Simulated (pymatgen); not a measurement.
# NaHO seen with X-rays and with neutrons

NaHO in the trigonal space group R3m, a = 3.811 Å and c = 7.622 Å (computed by DFT). Both patterns were computed from this one structure by kinematic theory, for Cu Kα radiation (1.5418 Å) and neutrons of 1.225 Å (nuclear scattering alone). The axis Q = 4π sin θ/λ doesn’t depend on the wavelength, so lines of the same planes stand at the same place.

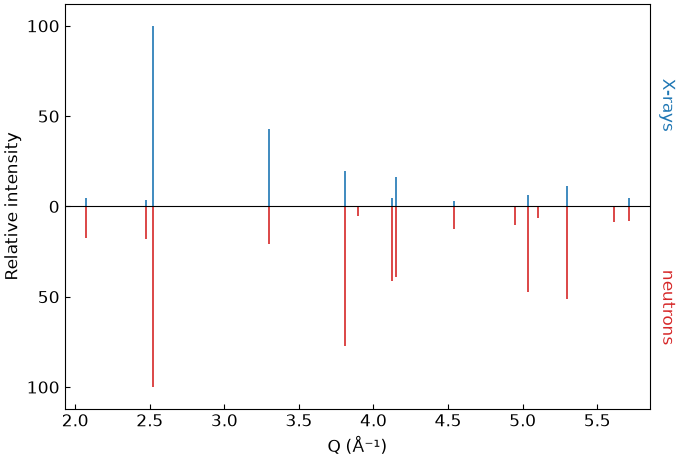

(012), at d = 2.495 Å, is the strongest line with both in the range shown. (104) goes from 20 % with X-rays to 77 % with neutrons. X-rays scatter from electrons, so Na with 11 of them outweighs H with 1, and the atoms' scattering falls off towards high Q. Neutrons scatter from nuclei, without such a fall-off, and with scattering lengths that have nothing to do with the number of electrons: 3.6 fm for Na, 5.8 fm for O and −3.7 fm for H. The negative sign of H means a phase opposite to that of the other nuclei. Both patterns are scaled to their strongest line in the range shown; lines under about 2 % are missing. Whether NaHO takes this structure at room conditions isn't tested here.

What the underlying runs cost (pymatgen, NaHO), all on 1 thread of Arm Neoverse V1, shared host:

| run | wall time |
| --- | --- |
| X-ray powder pattern | 1.5 s |
| neutron powder pattern | 1.5 s |
